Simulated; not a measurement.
## Molecular dynamics, with input and output: CH$_{2}$FSi (part 1 of 2)

System: CH$_{2}$FSi, multiplicity 2.
Method: UKS PBE0-D4/def2-SVP.

Figures and captions count atoms from 1; the log counts them from 0 in places.

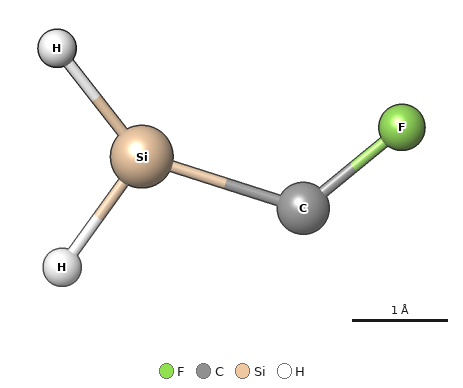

Figure 1. The input geometry (ball-and-stick view, seen at a tilt). Bond lengths as drawn: C–F 1.36 Å, C–Si 1.79 Å and H–Si 1.46 to 1.47 Å.

Summary

```csv
quantity,value
outcome,finished
mean temperature over the second half,1167 K
trajectory,"30 steps, 15 fs"
ensemble,nvt_nose_hoover
temperature in the input,100 K
time step,0.5 fs
potential energy (last step),−11647.0519 eV
mean-field energy (last step),−11646.9907 eV
dispersion energy (last step),−0.0613 eV
⟨S²⟩ (last step),0.792
SCF solution under orbital rotations (last step),stable
largest force (length of the vector) (last step),1.213 eV/Å
dipole moment (last step),1.26 D
hardware,"2 threads of Intel Xeon @ 2.50GHz, 15 GiB of memory available, shared host"
wall time,40 s (CPU time 76 s)
peak memory,0.15 GiB
```

Remarks

So short a trajectory is not equilibrated. The mean temperature stays far from the 100 K of the thermostat over the second half: the run isn't equilibrated.

Input
```yaml
crystal:
  periodic: [false, false, false]
  atoms:
    - {symbol: F, position_ang: [0.599660, -1.627580, 1.396090]}
    - {symbol: C, position_ang: [0.731720, -0.347960, 0.969970]}
    - {symbol: Si, position_ang: [-0.233750, 0.296230, -0.392700]}
    - {symbol: H, position_ang: [-1.262490, -0.005780, -1.399140]}
    - {symbol: H, position_ang: [0.164870, 1.685080, -0.574210]}
basis:
  gaussian: {orbitals: def2-SVP}
magnetization: {spin_polarized: true, initial_magnetization: 1}
hamiltonian: {xc: pbe0, dispersion: d4}
md: {n_steps: 30, timestep: 0.5, temperature: 100, ensemble: nvt_nose_hoover, seed: 25, initial_velocities: maxwell_boltzmann}
```

Launched with:
```bash
dft run in.yaml --threads 2 --pin off --events-out ev --progress --plain --max-ram 3481MiB
```

What the program printed
```
Functional definition: PBE0
  name "PBE0"
  cite "Adamo & Barone, J. Chem. Phys. 110, 6158 (1999) doi:10.1063/1.478522"
  cite "Perdew, Burke & Ernzerhof, Phys. Rev. Lett. 77, 3865 (1996) doi:10.1103/PhysRevLett.77.3865"
  parent pbe
  parameter a = 0.25
  parameter kappa = 0.804
  parameter beta = 0.06672455060314922
  exchange = (1 - a)*pbe_x(kappa = kappa, mu = beta*pi^2/3) + a*exact_x
  correlation = pbe_c(beta = beta)
586 factors; integrals over basis functions are off by at most 2.8e-4 eV
mean field evaluation 1: about -11644.3605 eV, gradient 1.7e1 eV
mean field evaluation 2: about -11634.8864 eV, gradient 3.8e1 eV
mean field evaluation 4: about -11646.0333 eV, gradient 2.1e0 eV
mean field evaluation 8: about -11646.0760 eV, gradient 3.9e-1 eV
mean field evaluation 16: about -11646.1790 eV, gradient 1.6e0 eV
mean field evaluation 32: about -11645.9182 eV, gradient 5.6e0 eV
mean field -11646.50768240 eV, -428.0012630416 hartree, gradient 1.4e-5 eV, S^2 0.866242; 4 other end points of the search recorded, 0 dependent functions left out
the calculation of the forces begins
reference -11646.50770005 eV, -428.0012636903 hartree; 16, 15 occupied and 40, 41 virtual orbitals, 586 factors
md step     0: t =     0.00 fs  T =   100.0 K  F+E_penalty+E_count = -11646.56830651 eV  E_kin = 0.038778 eV  conserved = -11646.52952851 eV  (117 SCF iters)
these checks for a lower state are left out or cut short: starts, cluster_reference, orbital_swaps, neighbouring_geometries, increment
586 factors; integrals over basis functions are off by at most 2.8e-4 eV
mean field -11646.50314675 eV, -428.0010963597 hartree, gradient 2.5e-5 eV, S^2 0.867412; 0 other end points of the search recorded, 0 dependent functions left out
the calculation of the forces begins
reference -11646.50316440 eV, -428.0010970085 hartree; 16, 15 occupied and 40, 41 virtual orbitals, 586 factors
md step     1: t =     0.50 fs  T =    88.3 K  F+E_penalty+E_count = -11646.56375951 eV  E_kin = 0.034227 eV  conserved = -11646.52953260 eV  (33 SCF iters)
[... from here on the SCF iterations and repeated set-up lines of each step are left out, up to the last step ...]
md step     2: t =     1.00 fs  T =    89.8 K  F+E_penalty+E_count = -11646.56435654 eV  E_kin = 0.034808 eV  conserved = -11646.52954830 eV  (36 SCF iters)
md step     3: t =     1.50 fs  T =   103.9 K  F+E_penalty+E_count = -11646.56984774 eV  E_kin = 0.040276 eV  conserved = -11646.52957283 eV  (35 SCF iters)
md step     4: t =     2.00 fs  T =   129.6 K  F+E_penalty+E_count = -11646.57984297 eV  E_kin = 0.050241 eV  conserved = -11646.52960313 eV  (35 SCF iters)
md step     5: t =     2.50 fs  T =   165.6 K  F+E_penalty+E_count = -11646.59385925 eV  E_kin = 0.064223 eV  conserved = -11646.52963653 eV  (35 SCF iters)
md step     6: t =     3.00 fs  T =   210.7 K  F+E_penalty+E_count = -11646.61136483 eV  E_kin = 0.081691 eV  conserved = -11646.52967081 eV  (35 SCF iters)
md step     7: t =     3.50 fs  T =   263.3 K  F+E_penalty+E_count = -11646.63181690 eV  E_kin = 0.102101 eV  conserved = -11646.52970404 eV  (35 SCF iters)
md step     8: t =     4.00 fs  T =   322.2 K  F+E_penalty+E_count = -11646.65469171 eV  E_kin = 0.124924 eV  conserved = -11646.52973506 eV  (35 SCF iters)
md step     9: t =     4.50 fs  T =   386.0 K  F+E_penalty+E_count = -11646.67950458 eV  E_kin = 0.149669 eV  conserved = -11646.52976321 eV  (36 SCF iters)
md step    10: t =     5.00 fs  T =   453.6 K  F+E_penalty+E_count = -11646.70582115 eV  E_kin = 0.175888 eV  conserved = -11646.52978891 eV  (36 SCF iters)
md step    11: t =     5.50 fs  T =   524.0 K  F+E_penalty+E_count = -11646.73325617 eV  E_kin = 0.203185 eV  conserved = -11646.52981116 eV  (44 SCF iters)
md step    12: t =     6.00 fs  T =   596.2 K  F+E_penalty+E_count = -11646.76147119 eV  E_kin = 0.231199 eV  conserved = -11646.52983206 eV  (43 SCF iters)
md step    13: t =     6.50 fs  T =   669.5 K  F+E_penalty+E_count = -11646.79015740 eV  E_kin = 0.259601 eV  conserved = -11646.52985206 eV  (43 SCF iters, 3 dispersion substeps)
md step    14: t =     7.00 fs  T =   742.9 K  F+E_penalty+E_count = -11646.81902281 eV  E_kin = 0.288074 eV  conserved = -11646.52987254 eV  (43 SCF iters, 3 dispersion substeps)
md step    15: t =     7.50 fs  T =   815.7 K  F+E_penalty+E_count = -11646.84777526 eV  E_kin = 0.316297 eV  conserved = -11646.52989327 eV  (43 SCF iters, 3 dispersion substeps)
md step    16: t =     8.00 fs  T =   886.9 K  F+E_penalty+E_count = -11646.87611334 eV  E_kin = 0.343940 eV  conserved = -11646.52991435 eV  (43 SCF iters, 3 dispersion substeps)
md step    17: t =     8.50 fs  T =   955.8 K  F+E_penalty+E_count = -11646.90372192 eV  E_kin = 0.370656 eV  conserved = -11646.52993676 eV  (43 SCF iters, 3 dispersion substeps)
md step    18: t =     9.00 fs  T =  1021.4 K  F+E_penalty+E_count = -11646.93027155 eV  E_kin = 0.396085 eV  conserved = -11646.52995947 eV  (43 SCF iters, 3 dispersion substeps)
md step    19: t =     9.50 fs  T =  1082.7 K  F+E_penalty+E_count = -11646.95542908 eV  E_kin = 0.419863 eV  conserved = -11646.52998173 eV  (43 SCF iters, 3 dispersion substeps)
md step    20: t =    10.00 fs  T =  1138.9 K  F+E_penalty+E_count = -11646.97886978 eV  E_kin = 0.441638 eV  conserved = -11646.53000292 eV  (43 SCF iters, 3 dispersion substeps)
md step    21: t =    10.50 fs  T =  1189.0 K  F+E_penalty+E_count = -11647.00028845 eV  E_kin = 0.461079 eV  conserved = -11646.53002261 eV  (43 SCF iters, 3 dispersion substeps)
md step    22: t =    11.00 fs  T =  1232.4 K  F+E_penalty+E_count = -11647.01940431 eV  E_kin = 0.477883 eV  conserved = -11646.53004129 eV  (43 SCF iters, 3 dispersion substeps)
md step    23: t =    11.50 fs  T =  1268.2 K  F+E_penalty+E_count = -11647.03595334 eV  E_kin = 0.491771 eV  conserved = -11646.53006041 eV  (42 SCF iters, 3 dispersion substeps)
md step    24: t =    12.00 fs  T =  1295.7 K  F+E_penalty+E_count = -11647.04966730 eV  E_kin = 0.502462 eV  conserved = -11646.53008201 eV  (42 SCF iters, 3 dispersion substeps)
md step    25: t =    12.50 fs  T =  1314.3 K  F+E_penalty+E_count = -11647.06024424 eV  E_kin = 0.509656 eV  conserved = -11646.53010786 eV  (42 SCF iters, 3 dispersion substeps)
md step    26: t =    13.00 fs  T =  1322.9 K  F+E_penalty+E_count = -11647.06732187 eV  E_kin = 0.513001 eV  conserved = -11646.53013802 eV  (42 SCF iters, 3 dispersion substeps)
md step    27: t =    13.50 fs  T =  1320.6 K  F+E_penalty+E_count = -11647.07047279 eV  E_kin = 0.512094 eV  conserved = -11646.53017191 eV  (42 SCF iters, 3 dispersion substeps)
md step    28: t =    14.00 fs  T =  1306.2 K  F+E_penalty+E_count = -11647.06922799 eV  E_kin = 0.506507 eV  conserved = -11646.53020480 eV  (42 SCF iters, 3 dispersion substeps)
md step    29: t =    14.50 fs  T =  1278.7 K  F+E_penalty+E_count = -11647.06314509 eV  E_kin = 0.495857 eV  conserved = -11646.53023062 eV  (42 SCF iters, 3 dispersion substeps)
these checks for a lower state are left out or cut short: starts, cluster_reference, orbital_swaps, neighbouring_geometries, increment
586 factors; integrals over basis functions are off by at most 3.7e-4 eV
mean field -11646.99065266 eV, -428.0190118714 hartree, gradient 1.0e-5 eV, S^2 0.791717; 0 other end points of the search recorded, 0 dependent functions left out
the calculation of the forces begins
reference -11646.99066946 eV, -428.0190124888 hartree; 16, 15 occupied and 40, 41 virtual orbitals, 586 factors
586 factors; integrals over basis functions are off by at most 3.7e-4 eV
mean field evaluation 256: about -11646.9907 eV, gradient 6.8e-4 eV
mean field -11646.99065266 eV, -428.0190118714 hartree, gradient 1.0e-5 eV, S^2 0.791717; 3 other end points of the search recorded, 0 dependent functions left out
the calculation of the forces begins
reference -11646.99066946 eV, -428.0190124888 hartree; 16, 15 occupied and 40, 41 virtual orbitals, 586 factors
md step    30: t =    15.00 fs  T =  1237.6 K  F+E_penalty+E_count = -11647.05190483 eV  E_kin = 0.479900 eV  conserved = -11646.53024235 eV  (46 SCF iters, 3 dispersion substeps)
```

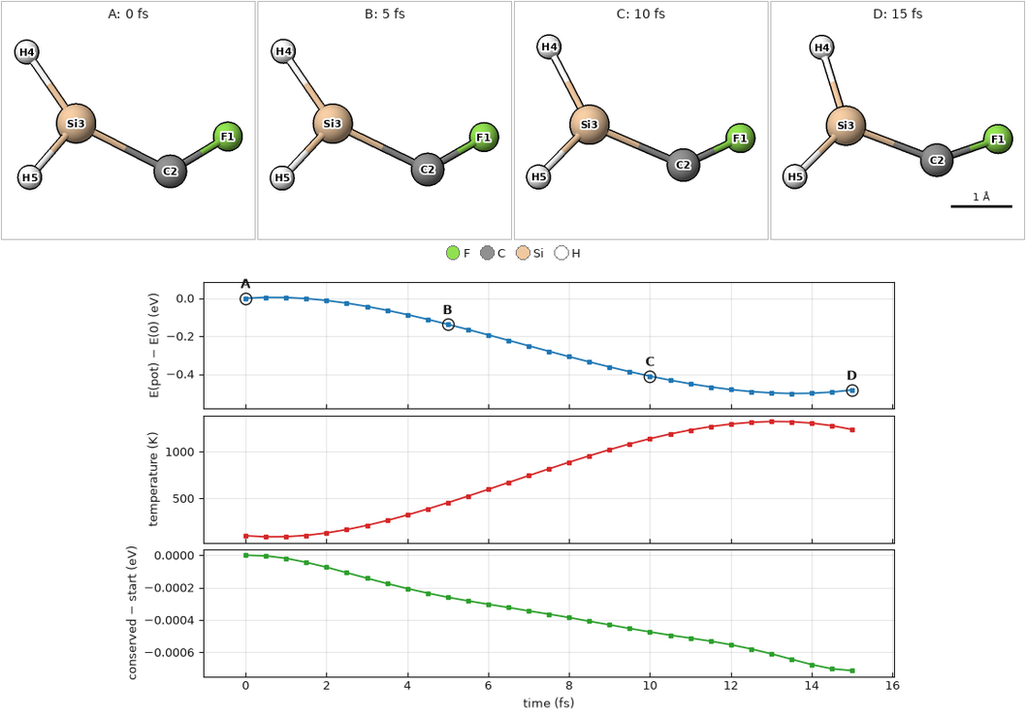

Figure 2. Frames of the molecular dynamics (ball-and-stick, seen at a tilt) above the curves, on which the letters mark them. The trajectory kept here has 31 frames over 15 fs. The temperature starts at 100 K, ranges from 88 to 1323 K and averages 1167 K over the second half. The potential energy ends 0.484 eV below its first value. The conserved quantity stays within 0.00071 eV. After an unweighted best fit of the last frame on the first, the root-mean-square displacement is 0.21 Å.

```
Total energy: -11647.05192163 eV, -428.0212634647 hartree
Atom 0 at     0.633241    -1.597131     1.422096 Å, force     0.169594    -0.913272     0.548831 eV/Å
Atom 1 at     0.597134    -0.450506     0.866497 Å, force     0.644803     0.167465     0.705210 eV/Å
Atom 2 at    -0.197900     0.333334    -0.375552 Å, force    -0.793027     0.034095    -0.917142 eV/Å
Atom 3 at    -1.232309    -0.441789    -1.112677 Å, force    -0.054065     0.250858    -0.167428 eV/Å
Atom 4 at     0.106607     1.735305    -0.595646 Å, force     0.032695     0.460854    -0.169471 eV/Å
Dipole moment:    -0.125406     0.124608    -0.194967 e Å
```

Trajectory as extended XYZ (Å, eV, eV/Å), 31 frames, from step=0 to step=30
```
5
Properties=species:S:1:pos:R:3:forces:R:3 step=0 time_fs=0.0 energy=-11646.56831 temperature=100.0
F     0.5997   -1.6276    1.3961    0.6985   1.8174  -0.0353
C     0.7317   -0.3480    0.9700   -2.0881  -2.4481  -1.2253
Si   -0.2338    0.2962   -0.3927    1.4843   0.9944   1.1980
H    -1.2625   -0.0058   -1.3991   -0.2591  -0.9121   0.1245
H     0.1649    1.6851   -0.5742    0.1644   0.5484  -0.0619
5
Properties=species:S:1:pos:R:3:forces:R:3 step=1 time_fs=0.5 energy=-11646.56376 temperature=88.3
F     0.5998   -1.6270    1.3961    0.6960   1.7513  -0.0120
C     0.7321   -0.3495    0.9709   -2.1065  -2.3631  -1.2775
Si   -0.2339    0.2960   -0.3930    1.5592   1.0853   1.2368
H    -1.2609    0.0027   -1.3997   -0.3077  -0.9443   0.0873
H     0.1611    1.6896   -0.5776    0.1590   0.4707  -0.0345
5
Properties=species:S:1:pos:R:3:forces:R:3 step=2 time_fs=1.0 energy=-11646.56436 temperature=89.8
F     0.6001   -1.6261    1.3962    0.6903   1.6667   0.0160
C     0.7320   -0.3514    0.9716   -2.1159  -2.2583  -1.3287
Si   -0.2340    0.2959   -0.3932    1.6194   1.1857   1.2551
H    -1.2601    0.0090   -1.4000   -0.3404  -0.9661   0.0633
H     0.1577    1.6952   -0.5810    0.1467   0.3721  -0.0058
5
Properties=species:S:1:pos:R:3:forces:R:3 step=3 time_fs=1.5 energy=-11646.56985 temperature=103.9
F     0.6004   -1.6251    1.3962    0.6814   1.5632   0.0490
C     0.7315   -0.3539    0.9720   -2.1165  -2.1338  -1.3787
Si   -0.2339    0.2958   -0.3932    1.6614   1.2895   1.2522
H    -1.2601    0.0129   -1.4001   -0.3554  -0.9775   0.0543
H     0.1546    1.7017   -0.5845    0.1290   0.2586   0.0233
5
Properties=species:S:1:pos:R:3:forces:R:3 step=4 time_fs=2.0 energy=-11646.57984 temperature=129.6
F     0.6009   -1.6239    1.3963    0.6695   1.4411   0.0869
C     0.7306   -0.3567    0.9721   -2.1080  -1.9898  -1.4277
Si   -0.2337    0.2959   -0.3932    1.6828   1.3906   1.2282
H    -1.2609    0.0145   -1.4002   -0.3520  -0.9784   0.0608
H     0.1518    1.7089   -0.5879    0.1077   0.1365   0.0517
5
Properties=species:S:1:pos:R:3:forces:R:3 step=5 time_fs=2.5 energy=-11646.59386 temperature=165.6
F     0.6014   -1.6224    1.3963    0.6545   1.3003   0.1300
C     0.7293   -0.3600    0.9720   -2.0906  -1.8265  -1.4754
Si   -0.2333    0.2961   -0.3931    1.6822   1.4830   1.1844
H    -1.2626    0.0137   -1.4001   -0.3307  -0.9690   0.0825
H     0.1493    1.7164   -0.5912    0.0846   0.0123   0.0785
```
